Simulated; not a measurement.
**Au: geometry relaxation**

The run: geometry relaxation of Au (Fm-3m, 1 atom in the cell). Method and program: DFT LDA, scalar-relativistic, plane waves, PAW, no spin polarisation.

The structure derives from an entry of the Crystallography Open Database. It belongs to a series of runs on one base structure; here: relaxed at 11 GPa. Figures and captions count atoms from 1; the log counts them from 0 in places.

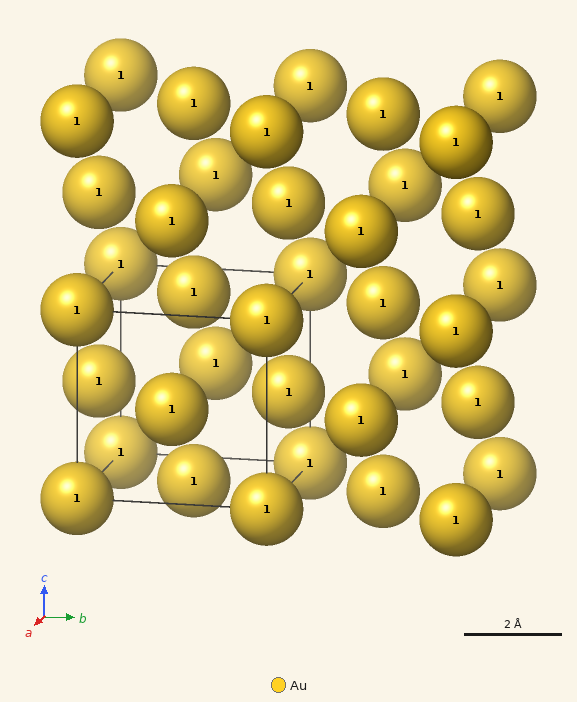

**Figure 1.** The input geometry (spheres-only view of the cell 4 times as large as that of the calculation, set on its symmetry axes, repeated 1 × 2 × 2, seen slightly off an axis; atoms are numbered from 1 in the order of the input).

Input file
```yaml
crystal:
  lattice:
    - [0.0, 2.0077859381, 2.0077859381]
    - [2.0077859381, 0.0, 2.0077859381]
    - [2.0077859381, 2.0077859381, 0.0]
  atoms:
    - { symbol: Au, position: [0.0, 0.0, 0.0] }
basis:
  ecutwfc: 420
kpoints:
  mp_grid: { grid: [20, 20, 20] }
hamiltonian:
  xc: lda
scf:
  occupations: { method: fermi_dirac, width: 0.15 }
output:
  forces: true
  stress: true
  eigenvalues: true
  write_density: true
  write_potential: true
  elf: true
  volumetric_format: npy
relax:
  adjacent_minimum: "off"
  f_tol: 0.001
  max_steps: 60
  cell: { stress_tol: 0.02, p_target: 11.0 }
```

Hardware: 1 thread of Intel Xeon @ 2.50GHz (Skylake/Cascade Lake), 189 GiB of memory available, shared host.

Run as:
```bash
dft run input.yaml --threads 1 --pin off --max-ram 3072MiB --backend cpu --events-out ev --progress --plain --runs-dir out
```

The program's output
```
Engine: dft, x86_64-unknown-linux-gnu
Pseudopotentials: kind: paw
Pseudopotential: Au, paw, valence charge 19, recommended cutoff 420 eV (normal), Au.paw
Functional definition: SPW92
  exchange = slater_x
  correlation = pw_c
Crystal: 1 atoms, lattice volume = 16.188 Å³
Basis set: ecut = 420 eV, 331 PW (Γ)
Bands: 14, of which v1, the nominal top of the filled ones, is band 10 counted from 1 (9 counted from 0)
Symmetry: 48 space group operations
Space group: Fm-3m (ITA 225), of the structure as read, at distance tolerance 2.5e-5 Å
k-points: 256 of 8000
Non-local potential: Au, projectors of the file, l = 0: 3, l = 1: 2, l = 2: 2, l = 3: 1
PAW form: soft (Blöchl's): semilocal exchange-correlation on the pseudo side does not see the compensation charge
PAW frozen core: Au, regenerated for the run's functional, and the local potential with it (the file was generated under x = pbe(κ = 0.804, μ = 0.2195149727645171), c = pbe(β = 0.06672455060314922))
PAW one-centre angular grid: Au, 590 points (default); XC on 64 Gauss nodes
Initial density: superposition of atomic densities (neutral atoms: chi_scale 0, normalization atom), corrected by the library's trained network
Initial wavefunctions: pseudopotential atomic-orbital guess
Functional: x = slater, c = lda
SCF iter   1: F=—  HF=-12864.960839 eV  |F-HF|=—  |Δ(HF+E_count)|=         —  Δρ=8.11e-3  dr2=6.51e-3  ethr=1.77e-3  ⟨swp⟩=4.6  Hψ=17690  notcnv=0
preconditioner: auto → none  [metal: Δε(μ)=0.012 eV  Ē_g=16.530 eV  σ=0.150 eV  W_gap=0.02  n_scr=8 (ndim 8)  ℏωp=30.6 eV  f_vac=0.000  D(μ)=0.28/eV (n_scr^D=0)  sad-step TF]
SCF iter   2: F=—  HF=-12864.959152 eV  |F-HF|=—  |Δ(HF+E_count)|=   1.69e-3  Δρ=3.97e-3  dr2=1.34e-3  ethr=3.43e-5  ⟨swp⟩=1.0  Hψ=5632  notcnv=0
SCF iter   3: F=—  HF=-12864.958680 eV  |F-HF|=—  |Δ(HF+E_count)|=   4.71e-4  Δρ=3.25e-4  dr2=4.67e-6  ethr=7.06e-6  ⟨swp⟩=2.5  Hψ=4894  notcnv=0
SCF iter   4: F=—  HF=-12864.958682 eV  |F-HF|=—  |Δ(HF+E_count)|=   1.70e-6  Δρ=3.54e-5  dr2=1.19e-7  ethr=2.46e-8  ⟨swp⟩=2.0  Hψ=5067  notcnv=0
iter 5 did not close the SCF: its close was put off for the readings that it lacked (scf_convergence_deferred on its scf_iter line)
SCF iter   5: F=-12864.958682 eV  HF=-12864.958682 eV  |F-HF|=2.16e-10  |Δ(HF+E_count)|=   1.13e-7  Δρ=3.02e-6  dr2=5.27e-10  ethr=6.25e-10  ⟨swp⟩=2.8  Hψ=5905  notcnv=0
SCF iter   6: F=-12864.958682 eV  HF=-12864.958682 eV  |F-HF|=1.55e-10  |Δ(HF+E_count)|=  1.09e-11  Δρ=1.14e-6  dr2=1.92e-10  ethr=2.77e-12  ⟨swp⟩=4.0  Hψ=16925  notcnv=0
SCF 1 converged in 6 iterations: F = -12864.958682 eV  dr2 = 1.92e-10
  greatest PAW one-centre occupation: 1.003 electrons in one spin orbital (limit 2), on the Au atom at site 0 (counted from 0), in its partial waves of l = 0
relax step   1: F+E_penalty+E_count = -12864.95868212 eV  Δ(F+E_penalty+E_count) = +0.000e0 eV  max|allowed force component| = 0.000e0 eV/Å  Δτ_max = 0.0000 Å  P = +5.004 GPa  Ω = 16.188 Å³  (6 SCF iters, dr2 threshold 1.00e-7 eV, accepted)
Crystal: 1 atoms, lattice volume = 14.928 Å³
Basis set: ecut = 420 eV, 283 PW (Γ)
Initial density: handed on by an earlier stage of this run
Initial wavefunctions: those handed on with the density
iter 1 solved again at ethr=1.49e-5 eV; its pass at ethr=3.10e-3 eV (dr2=2.84e-3 eV) is discarded
SCF iter   1: F=—  HF=-12864.839937 eV  |F-HF|=—  |Δ(HF+E_count)|=         —  Δρ=5.10e-3  dr2=2.83e-3  ethr=1.49e-5  ⟨swp⟩=1.0  Hψ=25005  notcnv=0
preconditioner: auto → none  [metal: Δε(μ)=0.069 eV  Ē_g=17.454 eV  σ=0.150 eV  W_gap=0.11  n_scr=8 (ndim 8)  ℏωp=31.9 eV  f_vac=0.000  D(μ)=0.27/eV (n_scr^D=0)]
SCF iter   2: F=—  HF=-12864.839072 eV  |F-HF|=—  |Δ(HF+E_count)|=   8.66e-4  Δρ=2.29e-3  dr2=2.62e-4  ethr=1.49e-5  ⟨swp⟩=2.5  Hψ=4895  notcnv=0
SCF iter   3: F=—  HF=-12864.838983 eV  |F-HF|=—  |Δ(HF+E_count)|=   8.87e-5  Δρ=8.37e-4  dr2=4.37e-5  ethr=1.38e-6  ⟨swp⟩=2.9  Hψ=5998  notcnv=0
SCF iter   4: F=—  HF=-12864.838971 eV  |F-HF|=—  |Δ(HF+E_count)|=   1.16e-5  Δρ=7.33e-5  dr2=2.11e-7  ethr=2.30e-7  ⟨swp⟩=2.2  Hψ=4034  notcnv=0
SCF iter   5: F=-12864.838971 eV  HF=-12864.838971 eV  |F-HF|=1.84e-9  |Δ(HF+E_count)|=   9.55e-8  Δρ=5.22e-6  dr2=2.68e-9  ethr=5.26e-10  ⟨swp⟩=8.0  Hψ=20688  notcnv=0
SCF 2 converged in 5 iterations: F = -12864.838971 eV  dr2 = 2.68e-9
  greatest PAW one-centre occupation: 1.002 electrons in one spin orbital (limit 2), on the Au atom at site 0 (counted from 0), in its partial waves of l = 0
relax step   2: F+E_penalty+E_count = -12864.83897135 eV  Δ(F+E_penalty+E_count) = +1.197e-1 eV  max|allowed force component| = 0.000e0 eV/Å  Δτ_max = 0.0000 Å  P = +27.422 GPa  Ω = 14.928 Å³  energy of the carried Pulay correction = +3.778e-4 eV  (5 SCF iters, dr2 threshold 1.00e-7 eV, rejected (line search))
Crystal: 1 atoms, lattice volume = 15.830 Å³
iter 1 solved again at ethr=7.70e-6 eV; its pass at ethr=3.10e-3 eV (dr2=1.46e-3 eV) is discarded
SCF iter   1: F=—  HF=-12864.942426 eV  |F-HF|=—  |Δ(HF+E_count)|=         —  Δρ=3.64e-3  dr2=1.55e-3  ethr=7.70e-6  ⟨swp⟩=1.0  Hψ=25474  notcnv=0
preconditioner: auto → none  [metal: Δε(μ)=0.013 eV  Ē_g=16.837 eV  σ=0.150 eV  W_gap=0.02  n_scr=8 (ndim 8)  ℏωp=31.0 eV  f_vac=0.000  D(μ)=0.27/eV (n_scr^D=0)]
SCF iter   2: F=—  HF=-12864.941969 eV  |F-HF|=—  |Δ(HF+E_count)|=   4.57e-4  Δρ=1.70e-3  dr2=1.60e-4  ethr=7.70e-6  ⟨swp⟩=2.4  Hψ=4792  notcnv=0
SCF iter   3: F=—  HF=-12864.941917 eV  |F-HF|=—  |Δ(HF+E_count)|=   5.22e-5  Δρ=6.08e-4  dr2=2.70e-5  ethr=8.40e-7  ⟨swp⟩=2.6  Hψ=5879  notcnv=0
SCF iter   4: F=—  HF=-12864.941909 eV  |F-HF|=—  |Δ(HF+E_count)|=   7.69e-6  Δρ=5.84e-5  dr2=1.39e-7  ethr=1.42e-7  ⟨swp⟩=2.0  Hψ=5702  notcnv=0
SCF iter   5: F=—  HF=-12864.941911 eV  |F-HF|=—  |Δ(HF+E_count)|=   1.34e-6  Δρ=2.72e-6  dr2=1.04e-9  ethr=7.34e-10  ⟨swp⟩=2.0  Hψ=3881  notcnv=0
SCF iter   6: F=—  HF=-12864.941911 eV  |F-HF|=—  |Δ(HF+E_count)|=  3.73e-10  Δρ=2.84e-7  dr2=1.16e-11  ethr=5.50e-12  ⟨swp⟩=2.3  Hψ=4992  notcnv=0
SCF iter   7: F=-12864.941911 eV  HF=-12864.941911 eV  |F-HF|=0.00e0  |Δ(HF+E_count)|=  1.82e-12  Δρ=1.34e-8  dr2=8.52e-15  ethr=1.00e-12  ⟨swp⟩=5.0  Hψ=13008  notcnv=0
SCF 3 converged in 7 iterations: F = -12864.941911 eV  dr2 = 8.52e-15
relax step   3: F+E_penalty+E_count = -12864.94191052 eV  Δ(F+E_penalty+E_count) = +1.677e-2 eV  max|allowed force component| = 0.000e0 eV/Å  Δτ_max = 0.0000 Å  P = +10.262 GPa  Ω = 15.830 Å³  energy of the carried Pulay correction = +1.041e-4 eV  (7 SCF iters, accepted)
Crystal: 1 atoms, lattice volume = 15.782 Å³
iter 1 solved again at ethr=1.74e-8 eV; its pass at ethr=3.10e-3 eV (dr2=3.31e-6 eV) is discarded
SCF iter   1: F=—  HF=-12864.938679 eV  |F-HF|=—  |Δ(HF+E_count)|=         —  Δρ=1.99e-4  dr2=5.01e-6  ethr=1.74e-8  ⟨swp⟩=2.1  Hψ=22979  notcnv=0
preconditioner: auto → none  [metal: Δε(μ)=0.057 eV  Ē_g=16.841 eV  σ=0.150 eV  W_gap=0.09  n_scr=8 (ndim 8)  ℏωp=31.0 eV  f_vac=0.000  D(μ)=0.27/eV (n_scr^D=0)]
SCF iter   2: F=—  HF=-12864.938677 eV  |F-HF|=—  |Δ(HF+E_count)|=   1.51e-6  Δρ=9.13e-5  dr2=4.67e-7  ethr=1.74e-8  ⟨swp⟩=2.0  Hψ=4919  notcnv=0
SCF iter   3: F=-12864.938677 eV  HF=-12864.938677 eV  |F-HF|=2.96e-8  |Δ(HF+E_count)|=   1.52e-7  Δρ=3.30e-5  dr2=8.01e-8  ethr=5.26e-10  ⟨swp⟩=8.0  Hψ=22716  notcnv=0
SCF 4 converged in 3 iterations: F = -12864.938677 eV  dr2 = 8.01e-8
relax step   4: F+E_penalty+E_count = -12864.93867725 eV  Δ(F+E_penalty+E_count) = +3.233e-3 eV  max|allowed force component| = 0.000e0 eV/Å  Δτ_max = 0.0000 Å  P = +11.042 GPa  Ω = 15.782 Å³  energy of the carried Pulay correction = +1.185e-4 eV  (3 SCF iters, dr2 threshold 1.00e-7 eV, accepted)
Crystal: 1 atoms, lattice volume = 15.784 Å³
iter 1 solved again at ethr=1.93e-10 eV; its pass at ethr=3.10e-3 eV (dr2=3.67e-8 eV) is discarded
SCF iter   1: F=—  HF=-12864.938857 eV  |F-HF|=—  |Δ(HF+E_count)|=         —  Δρ=2.42e-5  dr2=3.39e-8  ethr=1.93e-10  ⟨swp⟩=2.2  Hψ=22675  notcnv=0
preconditioner: auto → none  [metal: Δε(μ)=0.055 eV  Ē_g=16.840 eV  σ=0.150 eV  W_gap=0.09  n_scr=8 (ndim 8)  ℏωp=31.0 eV  f_vac=0.000  D(μ)=0.27/eV (n_scr^D=0)]
SCF iter   2: F=—  HF=-12864.938857 eV  |F-HF|=—  |Δ(HF+E_count)|=   5.20e-9  Δρ=1.14e-5  dr2=6.74e-9  ethr=1.78e-10  ⟨swp⟩=1.0  Hψ=3584  notcnv=0
SCF iter   3: F=-12864.938857 eV  HF=-12864.938857 eV  |F-HF|=2.53e-10  |Δ(HF+E_count)|=  2.67e-10  Δρ=1.44e-6  dr2=2.68e-10  ethr=2.31e-11  ⟨swp⟩=5.5  Hψ=14683  notcnv=0
SCF 5 converged in 3 iterations: F = -12864.938857 eV  dr2 = 2.68e-10
relax step   5: F+E_penalty+E_count = -12864.93885660 eV  Δ(F+E_penalty+E_count) = -1.793e-4 eV  max|allowed force component| = 0.000e0 eV/Å  Δτ_max = 0.0000 Å  P = +11.000 GPa  Ω = 15.784 Å³  energy of the carried Pulay correction = +1.178e-4 eV  (3 SCF iters, dr2 threshold 4.39e-9 eV, accepted)
Initial wavefunctions: pseudopotential atomic-orbital guess (no wavefunctions were taken with the density)
iter 1 solved again at ethr=1.63e-8 eV; its pass at ethr=3.10e-3 eV (dr2=3.09e-6 eV) is discarded
SCF iter   1: F=—  HF=-12864.938735 eV  |F-HF|=—  |Δ(HF+E_count)|=         —  Δρ=5.53e-5  dr2=6.60e-8  ethr=1.63e-8  ⟨swp⟩=3.0  Hψ=27663  notcnv=0
SCF iter   2: F=—  HF=-12864.938736 eV  |F-HF|=—  |Δ(HF+E_count)|=   9.15e-7  Δρ=2.62e-5  dr2=1.31e-8  ethr=3.47e-10  ⟨swp⟩=2.1  Hψ=6059  notcnv=0
SCF iter   3: F=—  HF=-12864.938736 eV  |F-HF|=—  |Δ(HF+E_count)|=   4.55e-9  Δρ=5.79e-6  dr2=2.84e-9  ethr=6.89e-11  ⟨swp⟩=2.4  Hψ=5949  notcnv=0
SCF iter   4: F=—  HF=-12864.938736 eV  |F-HF|=—  |Δ(HF+E_count)|=  6.08e-10  Δρ=1.11e-6  dr2=3.40e-11  ethr=1.49e-11  ⟨swp⟩=2.8  Hψ=5871  notcnv=0
SCF iter   5: F=-12864.938736 eV  HF=-12864.938736 eV  |F-HF|=0.00e0  |Δ(HF+E_count)|=  2.55e-11  Δρ=1.50e-8  dr2=2.59e-14  ethr=1.00e-12  ⟨swp⟩=3.9  Hψ=13908  notcnv=0
SCF 6 converged in 5 iterations: F = -12864.938736 eV  dr2 = 2.59e-14
relax step   6: F+E_penalty+E_count = -12864.93873596 eV  Δ(F+E_penalty+E_count) = +1.206e-4 eV  max|allowed force component| = 0.000e0 eV/Å  Δτ_max = 0.0000 Å  P = +11.004 GPa  Ω = 15.784 Å³  stress off target by 3.65e-3 GPa  SCF on the basis re-selected at this cell (its energy is not comparable with the rows above)  (5 SCF iters)
```

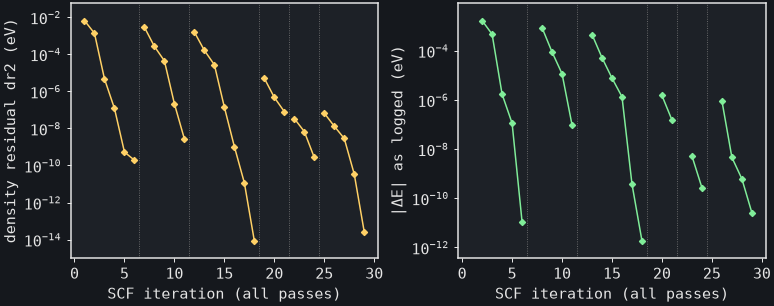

**Figure 2.** Convergence of the self-consistent field: density residual dr2 and size of the energy change against the SCF iteration. The dotted lines part the SCF passes of the relaxation: geometry steps, rejected trials and re-solves on a re-selected basis. The 6 passes take 3 to 7 iterations each, 29 in all.

```
basis re-selected at this cell: Δ(F+E_penalty+E_count) = +1.206e-4 eV, ΔP = +0.004 GPa vs the last step (what re-selecting the basis moved, of the pressure what is left beyond the Pulay correction that the steps carried, after the strain that the cell walked since its last selection, with what the two solves' SCF thresholds leave and, on support functions, any second-order correction that the steps lacked; it is no measure of the basis error at this ecutwfc). This SCF's stress stands 3.65e-3 GPa from its target on what of the cell is left free (relax.cell.stress_tol is 2.00e-2 GPa) and its largest allowed force component is 0.00e0 eV/Å (relax.f_tol is 1.00e-3 eV/Å): within both
SCF converged after 5 iterations
Free energy (F): -12864.938736 eV
Harris-Foulkes:  -12864.938736 eV  (|F-HF|=0.00e0)
Internal energy: -12864.918717 eV  (E = F + TS)
E sigma→0 (E₀):  -12864.928727 eV
Entropy (-TS):   -0.020019 eV (-20.019 meV/atom)
Fermi energy:    22.503432 eV
--- Per-component energies (eV) ---
  E_band       = -178.883328
  E_kinetic    = 606.962402
  E_local      = -1595.839806  (includes V_loc(G=0)·N_el)
  E_nonlocal   = 81.253964
  E_hartree    = 686.031640
  E_xc         = -227.714170
  E_vxc        = -276.326621  (∫ρ·V_xc dr)
  E_paw        = -9423.451944  (= ΣΔE_a)
  E_vpaw       = -366.997850  (= ΣTr[D̂ρ^β])
  E_aug_tail   = 0.001310  (compensation charges beyond the density's cutoff)
  E_ewald      = -2992.684832
  E_core_change = 0.522718  (= ΣΔE_core)
  E_smearing   = -0.020019  (= −TS)
  E_closure    = 0.000000  (closes the sum)
  Σ components = -12864.938736   (vs F -12864.938736, Δ=0.00e0)
--- Forces (eV/Å), atoms counted from 1 ---
  atom   1  Au    -0.00000000    -0.00000000     0.00000000
  max |Σ_I F_I| component: 8.22e-32 eV/Å
--- Stress (GPa, compression-positive) ---
       11.003648       0.000000      -0.000000
       -0.000000      11.003648      -0.000000
        0.000000      -0.000000      11.003648
  P = ⅓ Tr σ = 11.0036 GPa (110.036 kbar)
--- Band table (eV; the first three rows and the last of 256) ---
  k-point 0: bands = ["-83.4077", "-34.6033", "-34.6033", "-34.6033", "11.6779", "17.3396", "17.3396", "17.3396", "19.1003", "19.1003", "36.8092", "41.1817", "41.1817", "41.1817"]
  k-point 1: bands = ["-83.4072", "-34.6107", "-34.6044", "-34.6044", "11.7723", "17.3052", "17.3743", "17.3743", "19.0832", "19.0832", "36.9344", "40.6099", "41.3066", "41.3066"]
  k-point 2: bands = ["-83.4060", "-34.6321", "-34.6076", "-34.6076", "12.0491", "17.2146", "17.4677", "17.4677", "19.0445", "19.0445", "37.2676", "39.3443", "41.6683", "41.6683"]
  k-point 255: bands = ["-83.3843", "-34.8023", "-34.8023", "-34.7191", "15.8637", "16.7836", "16.7836", "18.8874", "20.8585", "27.5125", "29.0021", "29.0021", "32.4179", "45.5768"]
--- Relaxed structure (5 steps of the walk, 4 accepted, 1 SCFs on fresh bases) ---
  F+E_penalty+E_count = -12864.93873596 eV   max|allowed force component| = 0.000e0 eV/Å   (the final SCF, on the basis selected at the relaxed cell)
  cell:  # Å, volume = 15.7842 Å³
    - [3.6961355354896913e-34, 1.9909681076132777, 1.9909681076132777]
    - [1.9909681076132777, -1.3713720454810787e-34, 1.9909681076132777]
    - [1.9909681076132777, 1.9909681076132777, 5.362082912742469e-34]
  atoms:
    - { symbol: Au, position: [0.0, 0.0, 0.0] }
```

Trajectory as extended XYZ (Å, eV, eV/Å), 6 frames, from step=1 to step=6
```
1
Lattice="0.0000 2.0078 2.0078 2.0078 0.0000 2.0078 2.0078 2.0078 0.0000" Properties=species:S:1:pos:R:3:forces:R:3 step=1 energy=-12864.95868 pressure_GPa=5.00
Au    0.0000    0.0000    0.0000    0.0000   0.0000   0.0000
1
Lattice="0.0000 1.9543 1.9543 1.9543 0.0000 1.9543 1.9543 1.9543 0.0000" Properties=species:S:1:pos:R:3:forces:R:3 step=2 energy=-12864.83897 pressure_GPa=27.42 accepted=F
Au    0.0000    0.0000    0.0000    0.0000   0.0000   0.0000
1
Lattice="0.0000 1.9929 1.9929 1.9929 0.0000 1.9929 1.9929 1.9929 0.0000" Properties=species:S:1:pos:R:3:forces:R:3 step=3 energy=-12864.94191 pressure_GPa=10.26
Au    0.0000    0.0000    0.0000    0.0000   0.0000   0.0000
1
Lattice="0.0000 1.9909 1.9909 1.9909 0.0000 1.9909 1.9909 1.9909 0.0000" Properties=species:S:1:pos:R:3:forces:R:3 step=4 energy=-12864.93868 pressure_GPa=11.04
Au    0.0000    0.0000    0.0000    0.0000   0.0000   0.0000
1
Lattice="0.0000 1.9910 1.9910 1.9910 0.0000 1.9910 1.9910 1.9910 0.0000" Properties=species:S:1:pos:R:3:forces:R:3 step=5 energy=-12864.93886 pressure_GPa=11.00
Au    0.0000    0.0000    0.0000    0.0000   0.0000   0.0000
1
Lattice="0.0000 1.9910 1.9910 1.9910 0.0000 1.9910 1.9910 1.9910 0.0000" Properties=species:S:1:pos:R:3:forces:R:3 step=6 energy=-12864.93874 pressure_GPa=11.00
Au    0.0000    0.0000    0.0000    0.0000   0.0000   0.0000
```

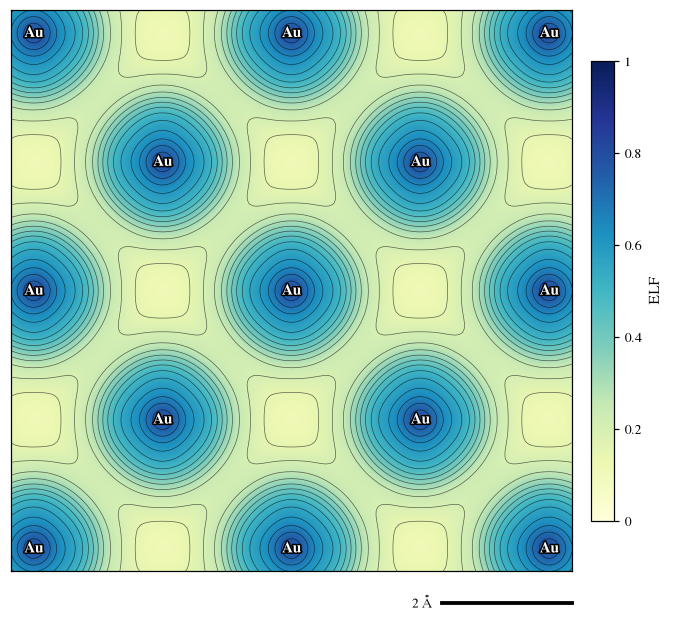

**Figure 3.** Electron localisation function on the (100) plane of the conventional cell. Au–Au (2.82 Å): the ELF is about 0.20 at the midpoint; no shared electron pair. The strong features right at Au lie inside the PAW spheres (semicore, d or f shells) and say nothing about bonding. In a PAW calculation such maps are meaningful between the atoms, not at the nuclei.

Summary

- outcome: converged
- space group (tolerance 0.01 Å): Fm-3m (225)
- electrons treated: 19
- free energy: −12864.9387 eV
- Fermi energy: 22.503 eV
- gap on the k-point mesh: none (metallic)
- pressure: 11.00 GPa
- final volume: 15.78 Å³
- largest force (length of the vector) at the end: under 0.001 eV/Å
- final cell: a = 2.816 Å, b = 2.816 Å, c = 2.816 Å, α = 60.00°, β = 60.00°, γ = 60.00°
- wall time: 54 s
- peak memory: 0.37 GiB

Notes

Results for this metal are sensitive to the k-point mesh. Spin–orbit coupling is left out, which matters for Au. The cell was relaxed to the target pressure of the input; what is minimised is then the enthalpy E + pV.
